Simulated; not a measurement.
Al2Pt: field-gradient calculation

The run: field-gradient calculation of Al2Pt (Fm-3m, 3 atoms in the cell). Method and program: DFT, PBE, plane-wave PAW, default files, scalar-relativistic, no spin polarisation.

The structure derives from an entry of the Crystallography Open Database. Figures and captions count atoms from 1; the log counts them from 0 in places.

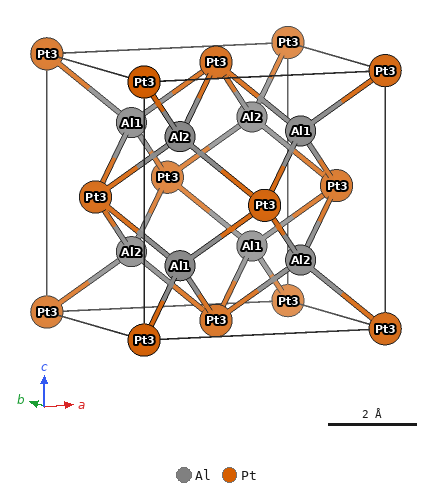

*The input geometry (ball-and-stick view of the cell 4 times as large as that of the calculation, set on its symmetry axes, seen slightly off an axis; atoms are numbered from 1 in the order of the input).*

Near neighbours in the crystal (not all of them lie inside the picture): Al has 4 Pt at 2.56 Å; Pt has 8 Al at 2.56 Å.

Input:
```yaml
crystal:
  lattice:
    - [0.0, 2.955, 2.955]
    - [2.955, 0.0, 2.955]
    - [2.955, 2.955, 0.0]
  atoms:
    - { symbol: Al, position: [0.25, 0.25, 0.25] }
    - { symbol: Al, position: [0.75, 0.75, 0.75] }
    - { symbol: Pt, position: [0.0, 0.0, 0.0] }
kpoints:
  mp_grid: { grid: [9, 9, 9] }
scf:
  occupations: { method: fermi_dirac, width: 0.05 }
hamiltonian:
  xc: pbe
  pseudopotentials: { kind: paw }
output:
  forces: true
  stress: true
  populations: true
  efg: { quadrupole_moments_barn: { Al: 0.1466 }, contact_densities: true }
  write_density: true
  write_potential: true
  elf: true
  volumetric_format: npy
```

Machine: 1 thread of Arm Neoverse V2, 128 GiB of memory available, shared host.

Command:
```bash
dft run input.yaml --threads 1 --pin off --max-ram 3072MiB --backend cpu --events-out ev --progress --plain --runs-dir out
```

Output:
```
Pt: output.efg is read without spin–orbit coupling, which moves field gradients at and beside such atoms by some per cent and up to a factor of two; PAW files take it under magnetization.noncollinear and magnetization.spin_orbit
Engine: dft, aarch64-unknown-linux-gnu
Pseudopotentials: kind: paw
Pseudopotential: Al, paw, valence charge 3, recommended cutoff 420 eV (normal), Al.paw
Pseudopotential: Pt, paw, valence charge 18, recommended cutoff 420 eV (normal), Pt.paw
Functional definition: PBE
  parameter kappa = 0.804
  parameter beta = 0.06672455060314922
  exchange = pbe_x(kappa = kappa, mu = beta*pi^2/3)
  correlation = pbe_c(beta = beta)
Crystal: 3 atoms, lattice volume = 51.606 Å³
Basis set: ecut = 420 eV, 965 PW (Γ), exchange–correlation on 60×60×60 points (8 copies of the dense FFT grid, shifted against one another)
Bands: 16, of which v1, the nominal top of the filled ones, is band 12 counted from 1 (11 counted from 0)
Symmetry: 48 space group operations
Space group: Fm-3m (ITA 225), of the structure as read, at distance tolerance 3.7e-5 Å
k-points: 35 of 729
Non-local potential: Al, projectors of the file, l = 0: 2, l = 1: 2, l = 2: 1
Non-local potential: Pt, projectors of the file, l = 0: 3, l = 1: 2, l = 2: 2, l = 3: 1
PAW form: soft (Blöchl's): semilocal exchange-correlation on the pseudo side does not see the compensation charge
PAW one-centre angular grid: Al, 110 points (default); XC on 64 Gauss nodes
PAW one-centre angular grid: Pt, 590 points (default); XC on 64 Gauss nodes
Initial density: superposition of atomic densities (neutral atoms: chi_scale 0, normalization atom), corrected by the library's trained network
Initial wavefunctions: pseudopotential atomic-orbital guess
Functional: x = pbe(κ = 0.804, μ = 0.2195149727645171), c = pbe(β = 0.06672455060314922)
SCF iter   1: F=—  HF=-13600.675615 eV  |F-HF|=—  |Δ(HF+E_count)|=         —  Δρ=2.03e-3  dr2=1.82e-3  ethr=1.77e-3  ⟨swp⟩=5.8  Hψ=2952  notcnv=0
preconditioner: auto → none  [insulator: Δε(μ)=0.114 eV  Ē_g=8.309 eV  σ=0.050 eV  W_gap=0.50  n_scr=14 (ndim 8)  ℏωp=20.7 eV  f_vac=0.001  D(μ)=0.82/eV (n_scr^D=0)  ε∞_Penn≈7.2]
SCF iter   2: F=—  HF=-13600.675806 eV  |F-HF|=—  |Δ(HF+E_count)|=   1.91e-4  Δρ=8.82e-4  dr2=2.39e-4  ethr=7.58e-6  ⟨swp⟩=2.0  Hψ=995  notcnv=0
SCF iter   3: F=—  HF=-13600.675871 eV  |F-HF|=—  |Δ(HF+E_count)|=   6.51e-5  Δρ=1.16e-4  dr2=2.25e-6  ethr=9.98e-7  ⟨swp⟩=2.4  Hψ=812  notcnv=0
SCF iter   4: F=—  HF=-13600.675830 eV  |F-HF|=—  |Δ(HF+E_count)|=   4.18e-5  Δρ=2.01e-5  dr2=6.20e-8  ethr=9.36e-9  ⟨swp⟩=2.0  Hψ=820  notcnv=0
iter 5 did not close the SCF: its close was put off for the readings that it lacked (scf_convergence_deferred on its scf_iter line)
SCF iter   5: F=-13600.675830 eV  HF=-13600.675830 eV  |F-HF|=3.56e-9  |Δ(HF+E_count)|=   1.70e-7  Δρ=3.05e-6  dr2=4.76e-9  ethr=2.58e-10  ⟨swp⟩=2.0  Hψ=947  notcnv=0
SCF iter   6: F=-13600.675830 eV  HF=-13600.675830 eV  |F-HF|=1.16e-10  |Δ(HF+E_count)|=  6.64e-10  Δρ=5.62e-7  dr2=8.02e-11  ethr=1.98e-11  ⟨swp⟩=5.8  Hψ=3049  notcnv=0
SCF 1 converged in 6 iterations: F = -13600.675830 eV  dr2 = 8.02e-11
  greatest PAW one-centre occupation: 1.000 electrons in one spin orbital (limit 2), on the Pt atom at site 2 (counted from 0), in its partial waves of l = 0
SCF converged after 6 iterations
Free energy (F): -13600.675830 eV
Harris-Foulkes:  -13600.675830 eV  (|F-HF|=1.16e-10)
Internal energy: -13600.668544 eV  (E = F + TS)
E sigma→0 (E₀):  -13600.672187 eV
Entropy (-TS):   -0.007286 eV (-2.429 meV/atom)
Fermi energy:    11.480454 eV
--- Per-component energies (eV) ---
  E_band       = -311.130656
  E_kinetic    = 687.132451
  E_local      = -2700.581340  (includes V_loc(G=0)·N_el)
  E_nonlocal   = 217.506409
  E_hartree    = 1072.722048
  E_xc         = -343.528272
  E_vxc        = -363.779705  (∫ρ·V_xc dr)
  E_paw        = -10388.767326  (= ΣΔE_a)
  E_vpaw       = -296.853202  (= ΣTr[D̂ρ^β])
  E_aug_tail   = 0.000184  (compensation charges beyond the density's cutoff)
  E_ewald      = -2145.152698
  E_smearing   = -0.007286  (= −TS)
  E_closure    = 0.000000  (closes the sum)
  Σ components = -13600.675830   (vs F -13600.675830, Δ=0.00e0)
--- Forces (eV/Å), atoms counted from 1 ---
  atom   1  Al    -0.00000000     0.00000000     0.00000000
  atom   2  Al     0.00000000    -0.00000000    -0.00000000
  atom   3  Pt    -0.00000000    -0.00000000     0.00000000
  max |Σ_I F_I| component: 1.85e-17 eV/Å
--- Stress (GPa, compression-positive) ---
        2.401908       0.000000       0.000000
        0.000000       2.401908       0.000000
        0.000000       0.000000       2.401908
  P = ⅓ Tr σ = 2.4019 GPa (24.019 kbar)
--- PAW observables at the nuclei: V_zz in 10²¹ V/m², potentials from the cell's mean, atoms counted from 1 ---
  atom   1  Al V_zz =    -0.000000   η = 0.0000   by run symmetry: forbidden   C_q = -0.0000 MHz
            electrostatic potential = -1234.109232 V   contact ρ = 10084.666521 e/Å³
  atom   2  Al V_zz =    -0.000000   η = 0.0000   by run symmetry: forbidden   C_q = -0.0000 MHz
            electrostatic potential = -1234.109232 V   contact ρ = 10084.666521 e/Å³
  atom   3  Pt V_zz =    -0.000000   η = 0.0000   by run symmetry: forbidden
            electrostatic potential = -16114.199167 V   contact ρ = 12084759.684702 e/Å³
--- Band table (eV; the first three rows and the last of 35) ---
  k-point 0: bands = ["-87.4714", "-41.7053", "-41.7053", "-41.7053", "1.1726", "6.3385", "6.3385", "6.3385", "7.6921", "7.6921", "14.3595", "15.2085", "15.2085", "15.2085", "16.8074", "16.8074"]
  k-point 1: bands = ["-87.4714", "-41.7056", "-41.7054", "-41.7054", "1.3426", "6.2383", "6.3948", "6.3948", "7.6733", "7.6733", "13.3297", "14.6514", "14.7545", "14.7545", "17.3184", "17.3184"]
  k-point 2: bands = ["-87.4714", "-41.7064", "-41.7055", "-41.7055", "1.8368", "5.9913", "6.5239", "6.5239", "7.6642", "7.6642", "11.0461", "13.8962", "13.8962", "15.0598", "16.9128", "16.9616"]
  k-point 34: bands = ["-87.4714", "-41.7072", "-41.7069", "-41.7062", "4.9808", "5.3773", "6.2361", "6.5173", "7.5270", "7.9466", "8.5964", "8.9218", "10.6419", "16.2495", "16.5663", "17.2862"]
--- Löwdin populations: 3 sites ---
  site symbol       q [e]
     0     Al      3.0122
     1     Al      3.0122
     2     Pt     17.8118
  spilling = 0.006824 (of n_electrons = 24.000000)
```

File populations.tsv:
```
# site	symbol	l	j	q
# orbitals = lowdin
# n_electrons = 24.000000
# spilling = 0.006824
0	Al	0_3S	-	0.929041
0	Al	1_3P	-	2.083186
1	Al	0_3S	-	0.929041
1	Al	1_3P	-	2.083186
2	Pt	0_5S	-	1.929190
2	Pt	0_6S	-	0.819560
2	Pt	1_5P	-	5.980898
2	Pt	2_5D	-	9.082114
```

File rho_z.tsv:
```
# z_ang	rho[e/angstrom^3]
# format = dft-planar-average/11
# lattice	0.000000000	2.955000000	2.955000000
# lattice	2.955000000	0.000000000	2.955000000
# lattice	2.955000000	2.955000000	0.000000000
# sites	3
# site	13	1.477500000	1.477500000	1.477500000
# site	13	4.432500000	4.432500000	4.432500000
# site	78	0.000000000	0.000000000	0.000000000
0.000000	1.160535e0
0.139300	1.128786e0
0.278600	1.036599e0
0.417900	8.952183e-1
0.557200	7.266257e-1
0.696500	5.591438e-1
0.835800	4.171166e-1
0.975100	3.132431e-1
1.114400	2.462394e-1
1.253700	2.051392e-1
1.393000	1.792269e-1
1.532300	1.631505e-1
1.671600	1.541153e-1
1.810900	1.496101e-1
1.950201	1.477581e-1
2.089501	1.473144e-1
2.228801	1.477581e-1
2.368101	1.496101e-1
2.507401	1.541153e-1
2.646701	1.631505e-1
2.786001	1.792269e-1
2.925301	2.051392e-1
3.064601	2.462394e-1
3.203901	3.132431e-1
3.343201	4.171166e-1
3.482501	5.591438e-1
3.621801	7.266257e-1
3.761101	8.952183e-1
3.900401	1.036599e0
4.039701	1.128786e0
```

File v_z.tsv:
```
# z_ang	v_es[eV]	v_tot[eV]
# format = dft-planar-average/11
# xc	pbe
# density_cutoff_ev	1680
# datasets	Al=:simpson_from_first_knot:soft	Pt=:simpson_from_first_knot:soft
# lattice	0.000000000	2.955000000	2.955000000
# lattice	2.955000000	0.000000000	2.955000000
# lattice	2.955000000	2.955000000	0.000000000
# sites	3
# site	13	1.477500000	1.477500000	1.477500000
# site	13	4.432500000	4.432500000	4.432500000
# site	78	0.000000000	0.000000000	0.000000000
0.000000	-1.820687e0	-1.492439e1
0.139300	-1.661043e0	-1.469686e1
0.278600	-1.131613e0	-1.399791e1
0.417900	-1.514342e-1	-1.279136e1
0.557200	1.265840e0	-1.107395e1
0.696500	2.977642e0	-8.957725e0
0.835800	4.765282e0	-6.687529e0
0.975100	6.381981e0	-4.559395e0
1.114400	7.621754e0	-2.814670e0
1.253700	8.421333e0	-1.541211e0
1.393000	8.907359e0	-6.195442e-1
1.532300	9.250311e0	1.269112e-1
1.671600	9.557752e0	7.908034e-1
1.810900	9.883312e0	1.351480e0
1.950201	1.017096e1	1.703147e0
2.089501	1.029013e1	1.812986e0
2.228801	1.017096e1	1.703147e0
2.368101	9.883312e0	1.351480e0
2.507401	9.557752e0	7.908034e-1
2.646701	9.250311e0	1.269112e-1
2.786001	8.907359e0	-6.195442e-1
2.925301	8.421333e0	-1.541211e0
3.064601	7.621754e0	-2.814670e0
3.203901	6.381981e0	-4.559395e0
3.343201	4.765282e0	-6.687529e0
3.482501	2.977642e0	-8.957725e0
3.621801	1.265840e0	-1.107395e1
3.761101	-1.514342e-1	-1.279136e1
3.900401	-1.131613e0	-1.399791e1
4.039701	-1.661043e0	-1.469686e1
```

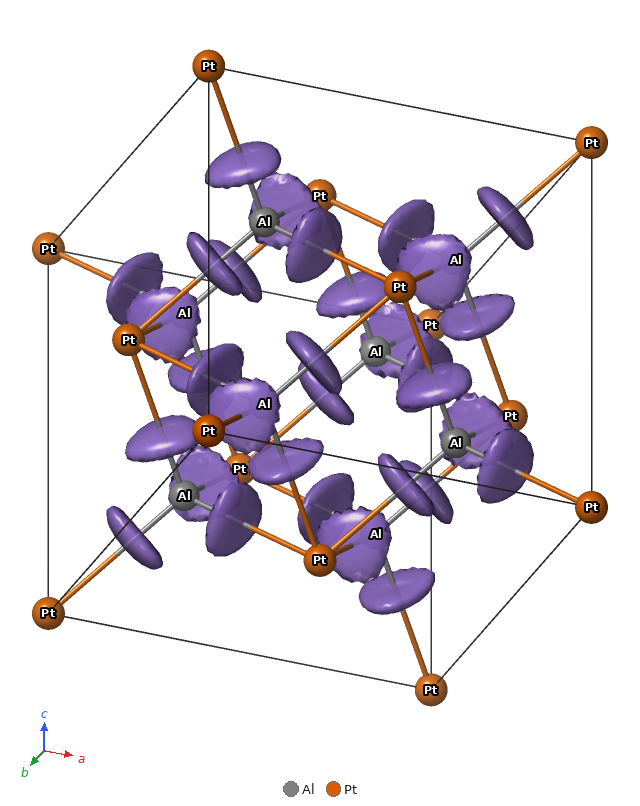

*Isosurface of the electron localisation function at 0.6 (purple), seen at an oblique angle. Core shells and regions of very low density are left out. Sticks mark near contacts. The outline is the cell set on symmetry axes.*

Profiles from the grid: Al–Pt (2.56 Å): the ELF is about 0.50 at the midpoint (no shared electron pair). Core electrons are frozen (PAW), so the fields are smoothed inside the atomic spheres.

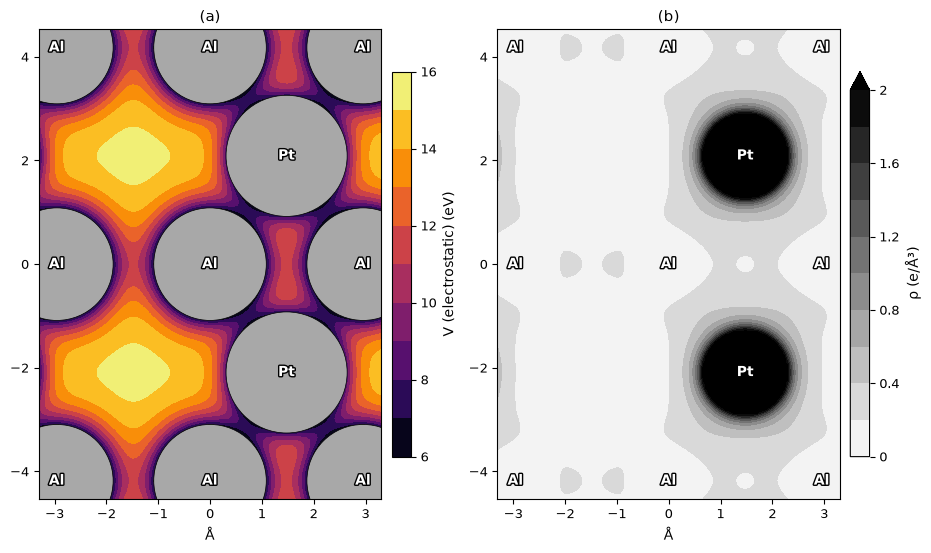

*(a) electrostatic potential energy of an electron; (b) valence charge density (pseudo) on the (011) plane of the conventional cell. Grey discs, where drawn, cover atomic cores.*

Al–Pt (2.56 Å): ρ at the midpoint is about 0.44 e/Å³. Away from the nuclei the density in this plane falls to 0.02 e/Å³ at its lowest. Outside the cores the potential energy rises away from the atoms and is highest about 2.5 Å from the nearest atoms; outside the discs it spans about 9 eV, and its zero is arbitrary.

Summary:

| quantity | value |
| --- | --- |
| outcome | converged |
| space group (tolerance 0.01 Å) | Fm-3m (225) |
| electrons treated | 24 |
| free energy | −13600.6758 eV |
| Fermi energy | 11.480 eV |
| pressure | 2.40 GPa |
| field gradient V_zz (10²¹ V/m²) | zero at all sites |
| largest force (length of the vector) | under 0.001 eV/Å |
| wall time | 3.8 s |
| peak memory | 0.38 GiB |

Notes:

Warnings of the run: the field gradients leave out spin–orbit coupling. Spin–orbit coupling is left out, which matters for Pt.
